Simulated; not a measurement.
**Molecular dynamics, with input and output: CH4ClOSi (part 1 of 2)**

System: CH4ClOSi, multiplicity 2, SMILES CO[SiH]Cl.
Method: UKS BLYP/6-31G*.

The geometry comes from this level: PBE0-D4/def2-TZVP. Figures and captions count atoms from 1; the log counts them from 0 in places.

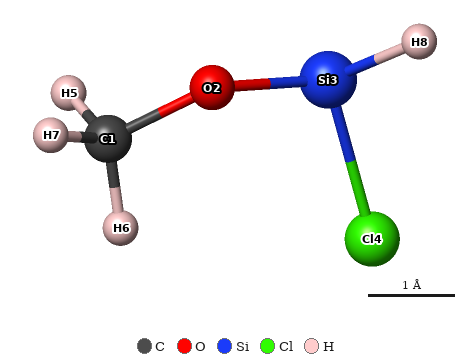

Fig. 1: The input geometry (ball-and-stick view, seen at a tilt; atoms are numbered from 1 in the order of the input). Bond lengths as drawn: Cl–Si 2.07 Å, C–H 1.09 Å, C–O 1.41 Å, H–Si 1.49 Å and O–Si 1.63 Å.

Key numbers:

| quantity | value |
| --- | --- |
| outcome | finished |
| mean temperature over the second half | 283 K |
| trajectory | 30 steps, 15 fs |
| ensemble | nvt_nose_hoover |
| temperature in the input | 300 K |
| time step | 0.5 fs |
| potential energy (last step) | −23547.8827 eV |
| ⟨S²⟩ (last step) | 0.751 |
| SCF solution under orbital rotations (last step) | stable |
| largest force (length of the vector) (last step) | 0.659 eV/Å |
| dipole moment (last step) | 1.83 D |
| hardware | 4 threads of Arm Neoverse V1, 23 GiB of memory available, shared host |
| wall time | 36 s (CPU time 2.2 min) |
| peak memory | 0.41 GiB |

Notes:

So short a trajectory is not equilibrated.

Input:
```yaml
crystal:
  periodic: [false, false, false]
  atoms:
    - {symbol: C, position_ang: [-0.499482, 0.301463, 1.044477]}
    - {symbol: O, position_ang: [-0.153821, 0.650727, -0.279726]}
    - {symbol: Si, position_ang: [0.172814, -0.375293, -1.505242]}
    - {symbol: Cl, position_ang: [1.587132, -1.768901, -0.926296]}
    - {symbol: H, position_ang: [-1.465705, -0.210951, 1.076835]}
    - {symbol: H, position_ang: [0.260800, -0.344673, 1.492042]}
    - {symbol: H, position_ang: [-0.570031, 1.222055, 1.624355]}
    - {symbol: H, position_ang: [0.760394, 0.468472, -2.582144]}
basis:
  gaussian: {orbitals: "6-31G*"}
magnetization: {spin_polarized: true, initial_magnetization: 1}
hamiltonian: {xc: {name: BLYP}}
md: {timestep: 0.5 fs, n_steps: 30, ensemble: nvt_nose_hoover, temperature: 300, initial_velocities: maxwell_boltzmann, seed: 743}
```

Launched with:
```bash
dft run in.yaml --threads 4 --pin off --events-out ev --progress --plain --max-ram 10444MiB
```

Log:
```
Functional definition: BLYP
  name "BLYP"
  cite "Becke, Phys. Rev. A 38, 3098 (1988) doi:10.1103/PhysRevA.38.3098"
  cite "Lee, Yang & Parr, Phys. Rev. B 37, 785 (1988) doi:10.1103/PhysRevB.37.785"
  parameter beta = 0.0042
  parameter a = 0.04918
  parameter b = 0.132
  parameter c = 0.2533
  parameter d = 0.349
  exchange = b88_x(beta = beta)
  correlation = lyp_c(a = a, b = b, c = c, d = d)
911 factors; their error is unknown
mean field evaluation 1: about -23541.7014 eV, gradient 3.9e1 eV
mean field evaluation 2: about -23494.7144 eV, gradient 1.1e2 eV
mean field evaluation 4: about -23547.7122 eV, gradient 7.9e0 eV
mean field evaluation 8: about -23547.9660 eV, gradient 1.5e-1 eV
mean field evaluation 16: about -23547.9017 eV, gradient 7.8e-5 eV
mean field -23547.90173152 eV, -865.3694272923 hartree, gradient 2.9e-5 eV, S^2 0.751149; 0 other end points of the search recorded, 0 dependent functions left out
the calculation of the forces begins
reference -23547.90202636 eV, -865.3694381274 hartree; 25, 24 occupied and 51, 52 virtual orbitals, 911 factors
md step     0: t =     0.00 fs  T =   300.0 K  F+E_penalty+E_count = -23547.90173152 eV  E_kin = 0.232668 eV  conserved = -23547.66906352 eV  (29 SCF iters)
these checks for a lower state are left out or cut short: starts, cluster_reference, orbital_swaps, neighbouring_geometries, increment
911 factors; their error is unknown
mean field -23547.89910484 eV, -865.3693307634 hartree, gradient 1.6e-5 eV, S^2 0.751170; 0 other end points of the search recorded, 0 dependent functions left out
the calculation of the forces begins
reference -23547.89939949 eV, -865.3693415918 hartree; 25, 24 occupied and 51, 52 virtual orbitals, 911 factors
md step     1: t =     0.50 fs  T =   296.7 K  F+E_penalty+E_count = -23547.89910484 eV  E_kin = 0.230086 eV  conserved = -23547.66901905 eV  (31 SCF iters)
[... from here on the SCF iterations and repeated set-up lines of each step are left out, up to the last step ...]
md step     2: t =     1.00 fs  T =   288.1 K  F+E_penalty+E_count = -23547.89236834 eV  E_kin = 0.223416 eV  conserved = -23547.66895249 eV  (31 SCF iters)
md step     3: t =     1.50 fs  T =   275.5 K  F+E_penalty+E_count = -23547.88251458 eV  E_kin = 0.213630 eV  conserved = -23547.66888582 eV  (31 SCF iters)
md step     4: t =     2.00 fs  T =   260.1 K  F+E_penalty+E_count = -23547.87057381 eV  E_kin = 0.201743 eV  conserved = -23547.66883273 eV  (32 SCF iters)
md step     5: t =     2.50 fs  T =   243.2 K  F+E_penalty+E_count = -23547.85740655 eV  E_kin = 0.188618 eV  conserved = -23547.66879308 eV  (32 SCF iters)
md step     6: t =     3.00 fs  T =   225.6 K  F+E_penalty+E_count = -23547.84369605 eV  E_kin = 0.174949 eV  conserved = -23547.66875630 eV  (32 SCF iters)
md step     7: t =     3.50 fs  T =   208.1 K  F+E_penalty+E_count = -23547.83009502 eV  E_kin = 0.161400 eV  conserved = -23547.66871022 eV  (33 SCF iters)
md step     8: t =     4.00 fs  T =   191.8 K  F+E_penalty+E_count = -23547.81739736 eV  E_kin = 0.148771 eV  conserved = -23547.66864914 eV  (32 SCF iters)
md step     9: t =     4.50 fs  T =   178.0 K  F+E_penalty+E_count = -23547.80661252 eV  E_kin = 0.138067 eV  conserved = -23547.66857856 eV  (32 SCF iters)
md step    10: t =     5.00 fs  T =   168.2 K  F+E_penalty+E_count = -23547.79888554 eV  E_kin = 0.130419 eV  conserved = -23547.66851113 eV  (32 SCF iters)
md step    11: t =     5.50 fs  T =   163.6 K  F+E_penalty+E_count = -23547.79529942 eV  E_kin = 0.126896 eV  conserved = -23547.66846254 eV  (31 SCF iters)
md step    12: t =     6.00 fs  T =   165.4 K  F+E_penalty+E_count = -23547.79663214 eV  E_kin = 0.128262 eV  conserved = -23547.66844590 eV  (31 SCF iters)
md step    13: t =     6.50 fs  T =   173.8 K  F+E_penalty+E_count = -23547.80315140 eV  E_kin = 0.134779 eV  conserved = -23547.66846881 eV  (32 SCF iters)
md step    14: t =     7.00 fs  T =   188.4 K  F+E_penalty+E_count = -23547.81449919 eV  E_kin = 0.146090 eV  conserved = -23547.66853069 eV  (33 SCF iters)
md step    15: t =     7.50 fs  T =   207.9 K  F+E_penalty+E_count = -23547.82969328 eV  E_kin = 0.161220 eV  conserved = -23547.66862481 eV  (32 SCF iters)
md step    16: t =     8.00 fs  T =   230.4 K  F+E_penalty+E_count = -23547.84723515 eV  E_kin = 0.178683 eV  conserved = -23547.66873919 eV  (32 SCF iters)
md step    17: t =     8.50 fs  T =   253.6 K  F+E_penalty+E_count = -23547.86530538 eV  E_kin = 0.196676 eV  conserved = -23547.66885800 eV  (32 SCF iters)
md step    18: t =     9.00 fs  T =   275.1 K  F+E_penalty+E_count = -23547.88201921 eV  E_kin = 0.213332 eV  conserved = -23547.66896329 eV  (30 SCF iters)
md step    19: t =     9.50 fs  T =   292.7 K  F+E_penalty+E_count = -23547.89571338 eV  E_kin = 0.227004 eV  conserved = -23547.66903732 eV  (33 SCF iters)
md step    20: t =    10.00 fs  T =   305.0 K  F+E_penalty+E_count = -23547.90522723 eV  E_kin = 0.236544 eV  conserved = -23547.66906574 eV  (32 SCF iters)
md step    21: t =    10.50 fs  T =   311.4 K  F+E_penalty+E_count = -23547.91012430 eV  E_kin = 0.241522 eV  conserved = -23547.66904180 eV  (32 SCF iters)
md step    22: t =    11.00 fs  T =   312.4 K  F+E_penalty+E_count = -23547.91078302 eV  E_kin = 0.242306 eV  conserved = -23547.66897273 eV  (32 SCF iters)
md step    23: t =    11.50 fs  T =   309.4 K  F+E_penalty+E_count = -23547.90828222 eV  E_kin = 0.239955 eV  conserved = -23547.66887920 eV  (31 SCF iters)
md step    24: t =    12.00 fs  T =   304.2 K  F+E_penalty+E_count = -23547.90407511 eV  E_kin = 0.235891 eV  conserved = -23547.66879090 eV  (31 SCF iters)
md step    25: t =    12.50 fs  T =   298.4 K  F+E_penalty+E_count = -23547.89953467 eV  E_kin = 0.231460 eV  conserved = -23547.66873467 eV  (31 SCF iters)
md step    26: t =    13.00 fs  T =   293.4 K  F+E_penalty+E_count = -23547.89554458 eV  E_kin = 0.227535 eV  conserved = -23547.66872276 eV  (31 SCF iters)
md step    27: t =    13.50 fs  T =   289.2 K  F+E_penalty+E_count = -23547.89230918 eV  E_kin = 0.224326 eV  conserved = -23547.66874899 eV  (31 SCF iters)
md step    28: t =    14.00 fs  T =   285.6 K  F+E_penalty+E_count = -23547.88944892 eV  E_kin = 0.221475 eV  conserved = -23547.66879193 eV  (31 SCF iters)
md step    29: t =    14.50 fs  T =   281.5 K  F+E_penalty+E_count = -23547.88631584 eV  E_kin = 0.218358 eV  conserved = -23547.66882764 eV  (31 SCF iters)
these checks for a lower state are left out or cut short: starts, cluster_reference, orbital_swaps, neighbouring_geometries, increment
911 factors; their error is unknown
mean field -23547.88236101 eV, -865.3687154391 hartree, gradient 1.9e-5 eV, S^2 0.751275; 0 other end points of the search recorded, 0 dependent functions left out
the calculation of the forces begins
reference -23547.88265403 eV, -865.3687262076 hartree; 25, 24 occupied and 51, 52 virtual orbitals, 911 factors
911 factors; their error is unknown
mean field evaluation 256: about -23547.9454 eV, gradient 6.3e-1 eV
mean field -23547.88236101 eV, -865.3687154391 hartree, gradient 1.9e-5 eV, S^2 0.751275; 1 other end points of the search recorded, 0 dependent functions left out
the calculation of the forces begins
reference -23547.88265403 eV, -865.3687262076 hartree; 25, 24 occupied and 51, 52 virtual orbitals, 911 factors
md step    30: t =    15.00 fs  T =   276.5 K  F+E_penalty+E_count = -23547.88236101 eV  E_kin = 0.214444 eV  conserved = -23547.66883863 eV  (30 SCF iters)
```

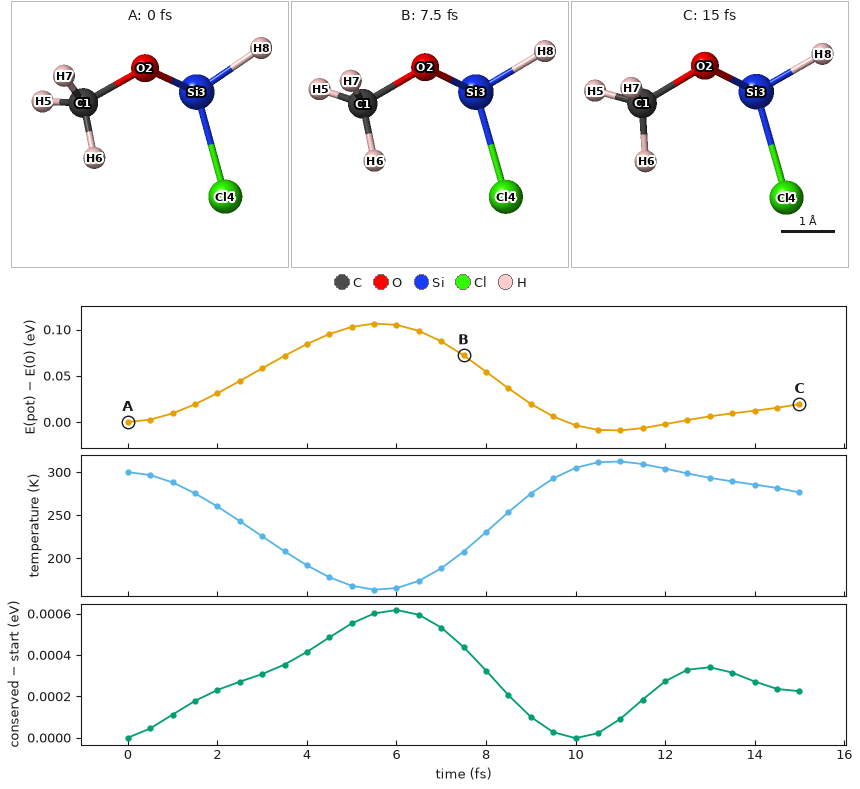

Fig. 2: Frames of the molecular dynamics (ball-and-stick, seen at a tilt) above the curves, on which the letters mark them. The trajectory kept here has 31 frames over 15 fs. The temperature starts at 300 K, ranges from 164 to 312 K and averages 283 K over the second half. The potential energy ends 0.019 eV above its first value. The conserved quantity stays within 0.00062 eV. After an unweighted best fit of the last frame on the first, the root-mean-square displacement is 0.18 Å.

```
Total energy: -23547.88265403 eV, -865.3687262076 hartree
Atom 0 at    -0.511596     0.300775     1.068484 Å, force    -0.255155    -0.018860     0.391292 eV/Å
Atom 1 at    -0.167168     0.701453    -0.284714 Å, force    -0.264470    -0.342103     0.491507 eV/Å
Atom 2 at     0.148004    -0.387967    -1.520987 Å, force    -0.059233     0.008889     0.267652 eV/Å
Atom 3 at     1.616344    -1.778184    -0.926087 Å, force     0.123126    -0.350657     0.124223 eV/Å
Atom 4 at    -1.582507     0.048681     1.192376 Å, force    -0.157663     0.429753    -0.377654 eV/Å
Atom 5 at    -0.018251    -0.634427     1.400860 Å, force     0.512841     0.373571    -0.120277 eV/Å
Atom 6 at    -0.272164     1.161266     1.735383 Å, force     0.021630    -0.471620    -0.238466 eV/Å
Atom 7 at     0.878458     0.442057    -2.493056 Å, force     0.078924     0.371028    -0.538277 eV/Å
Dipole moment:    -0.313736     0.110147     0.184539 e Å
```

Trajectory as extended XYZ (Å, eV, eV/Å), 31 frames, from step=0 to step=30:
```
8
Properties=species:S:1:pos:R:3:forces:R:3 step=0 time_fs=0.0 energy=-23547.90173 temperature=300.0
C    -0.4995    0.3015    1.0445   -0.1157  -0.0957   0.4885
O    -0.1538    0.6507   -0.2797   -0.0140   1.0052   0.0309
Si    0.1728   -0.3753   -1.5052   -0.5294  -0.3905  -0.9971
Cl    1.5871   -1.7689   -0.9263    0.6678  -0.6320   0.1944
H    -1.4657   -0.2110    1.0768   -0.3297  -0.1684   0.0431
H     0.2608   -0.3447    1.4920    0.2202  -0.2038   0.1880
H    -0.5700    1.2221    1.6244   -0.0347   0.2985   0.2137
H     0.7604    0.4685   -2.5821    0.1355   0.1868  -0.1615
8
Properties=species:S:1:pos:R:3:forces:R:3 step=1 time_fs=0.5 energy=-23547.89911 temperature=296.7
C    -0.5000    0.2991    1.0445    0.0017   0.2440   0.4543
O    -0.1542    0.6508   -0.2805   -0.0069   1.0181   0.0458
Si    0.1720   -0.3757   -1.5040   -0.4325  -0.3040  -1.1692
Cl    1.5876   -1.7686   -0.9265    0.6668  -0.6429   0.2049
H    -1.4726   -0.1899    1.0690   -0.4335  -0.2980   0.1116
H     0.2621   -0.3442    1.4870    0.1991  -0.3149   0.2222
H    -0.5557    1.2244    1.6250   -0.0474   0.2068   0.1724
H     0.7723    0.4719   -2.5855    0.0527   0.0910  -0.0420
8
Properties=species:S:1:pos:R:3:forces:R:3 step=2 time_fs=1.0 energy=-23547.89237 temperature=288.1
C    -0.5006    0.2968    1.0447    0.0993   0.5562   0.4392
O    -0.1546    0.6510   -0.2813   -0.0004   1.0254   0.0648
Si    0.1711   -0.3761   -1.5028   -0.3354  -0.2189  -1.3327
Cl    1.5880   -1.7683   -0.9267    0.6645  -0.6524   0.2148
H    -1.4805   -0.1696    1.0615   -0.4925  -0.3985   0.1774
H     0.2639   -0.3446    1.4826    0.1563  -0.4051   0.2432
H    -0.5415    1.2273    1.6260   -0.0621   0.0952   0.1199
H     0.7842    0.4755   -2.5889   -0.0298  -0.0019   0.0734
8
Properties=species:S:1:pos:R:3:forces:R:3 step=3 time_fs=1.5 energy=-23547.88252 temperature=275.5
C    -0.5011    0.2946    1.0449    0.1671   0.8226   0.4387
O    -0.1550    0.6513   -0.2821    0.0053   1.0268   0.0878
Si    0.1703   -0.3766   -1.5017   -0.2408  -0.1387  -1.4824
Cl    1.5885   -1.7681   -0.9269    0.6605  -0.6602   0.2239
H    -1.4896   -0.1502    1.0544   -0.4943  -0.4658   0.2399
H     0.2660   -0.3459    1.4787    0.0907  -0.4706   0.2494
H    -0.5275    1.2304    1.6273   -0.0794  -0.0259   0.0626
H     0.7962    0.4791   -2.5921   -0.1092  -0.0883   0.1801
8
Properties=species:S:1:pos:R:3:forces:R:3 step=4 time_fs=2.0 energy=-23547.87057 temperature=260.1
C    -0.5016    0.2926    1.0452    0.1992   1.0319   0.4472
O    -0.1554    0.6518   -0.2828    0.0100   1.0220   0.1149
Si    0.1694   -0.3770   -1.5008   -0.1511  -0.0657  -1.6145
Cl    1.5891   -1.7679   -0.9271    0.6550  -0.6663   0.2322
H    -1.4999   -0.1319    1.0479   -0.4339  -0.5006   0.2984
H     0.2683   -0.3483    1.4754    0.0034  -0.5096   0.2408
H    -0.5136    1.2334    1.6287   -0.0993  -0.1461   0.0065
H     0.8078    0.4826   -2.5949   -0.1832  -0.1656   0.2746
8
Properties=species:S:1:pos:R:3:forces:R:3 step=5 time_fs=2.5 energy=-23547.85741 temperature=243.2
C    -0.5021    0.2908    1.0456    0.1954   1.1800   0.4588
O    -0.1558    0.6525   -0.2836    0.0133   1.0110   0.1454
Si    0.1684   -0.3775   -1.5000   -0.0680  -0.0016  -1.7261
Cl    1.5897   -1.7678   -0.9273    0.6478  -0.6708   0.2395
H    -1.5112   -0.1148    1.0421   -0.3152  -0.5072   0.3523
H     0.2707   -0.3519    1.4726   -0.1017  -0.5229   0.2185
H    -0.5000    1.2361    1.6302   -0.1214  -0.2564  -0.0432
H     0.8190    0.4856   -2.5970   -0.2503  -0.2322   0.3548
8
Properties=species:S:1:pos:R:3:forces:R:3 step=6 time_fs=3.0 energy=-23547.84370 temperature=225.6
C    -0.5025    0.2892    1.0461    0.1608   1.2688   0.4681
O    -0.1561    0.6533   -0.2843    0.0151   0.9936   0.1788
Si    0.1675   -0.3779   -1.4994    0.0072   0.0529  -1.8155
Cl    1.5904   -1.7677   -0.9274    0.6390  -0.6736   0.2457
H    -1.5233   -0.0990    1.0371   -0.1496  -0.4925   0.4011
H     0.2728   -0.3568    1.4704   -0.2189  -0.5129   0.1849
H    -0.4866    1.2382    1.6315   -0.1445  -0.3494  -0.0824
H     0.8297    0.4880   -2.5983   -0.3092  -0.2869   0.4193
8
Properties=species:S:1:pos:R:3:forces:R:3 step=7 time_fs=3.5 energy=-23547.83010 temperature=208.1
C    -0.5029    0.2879    1.0467    0.1043   1.3041   0.4704
O    -0.1565    0.6542   -0.2850    0.0154   0.9701   0.2140
Si    0.1666   -0.3784   -1.4989    0.0735   0.0973  -1.8816
Cl    1.5911   -1.7676   -0.9276    0.6287  -0.6747   0.2510
H    -1.5357   -0.0843    1.0331    0.0458  -0.4643   0.4438
H     0.2744   -0.3630    1.4687   -0.3412  -0.4837   0.1431
H    -0.4736    1.2394    1.6327   -0.1675  -0.4195  -0.1082
H     0.8395    0.4898   -2.5986   -0.3590  -0.3294   0.4675
```
